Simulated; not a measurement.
# Rb on the Mg site in MgSc₂S₄: how the atoms around it move

Rb on the Mg site in MgSc₂S₄, a crystal with space group Fd3̄m: charge state −1, in a supercell of 56 atoms. The atoms were relaxed with PBEsol.

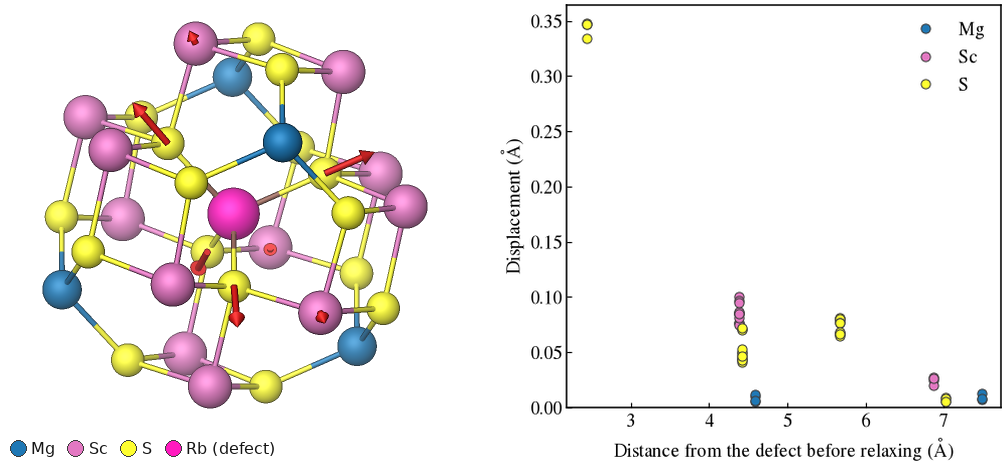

Left: the surroundings of the defect before relaxing, with arrows 4 times as long as the displacements. Right: how far each other atom moves.

The nearest neighbours of the Rb atom are four S. Their distance from it grows from 2.44 to 2.78 Å on average. The largest displacement of another atom is 0.35 Å; beyond 5.3 Å, half the shortest distance between a defect and its periodic image, no atom moves by more than 0.09 Å.

The run (relaxation of atoms, PBEsol, RbMg7Sc16S32, 56 atoms, charge -1, k-mesh 1×1×1, cutoff 420 eV) took 68 s on 4 threads of Intel Xeon 6975P-C (Granite Rapids), shared host.
